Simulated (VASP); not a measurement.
# Bands of Mg₂Sn along high-symmetry lines, by element

Mg₂Sn (space group Fm3̄m, No. 225), with a = 6.739 Å. Calculated in VASP with the PBE functional (a plane-wave cutoff of 350 eV and 6 × 6 × 6 k-points). The size of the dots shows how much of each state lies on each element, as shares of the weight projected on atoms.

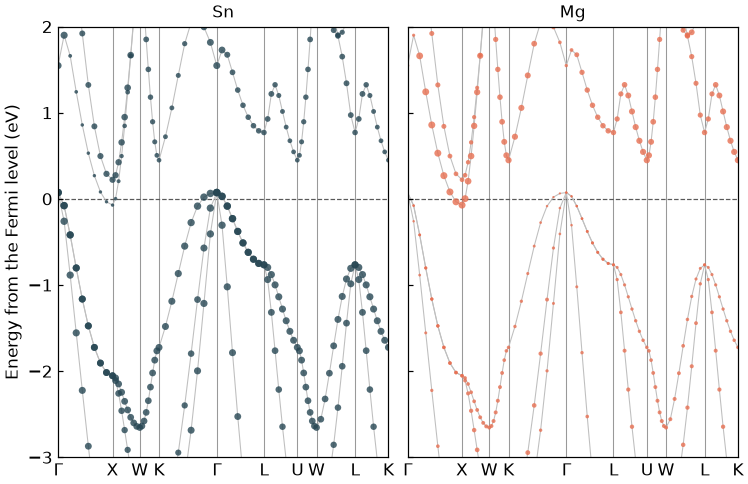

Within 0.3 eV of the Fermi level the states on these lines have 73 % of their weight on Sn and 27 % on Mg. No spin–orbit coupling is included, which for Sn changes the bands noticeably.

Run time: 22 s on 4 MPI ranks of AMD EPYC 7R43 (Zen 3), shared host (VASP, SCF and bands, PBE, Mg2Sn, 3 atoms, k-mesh 6×6×6, cutoff 350 eV).
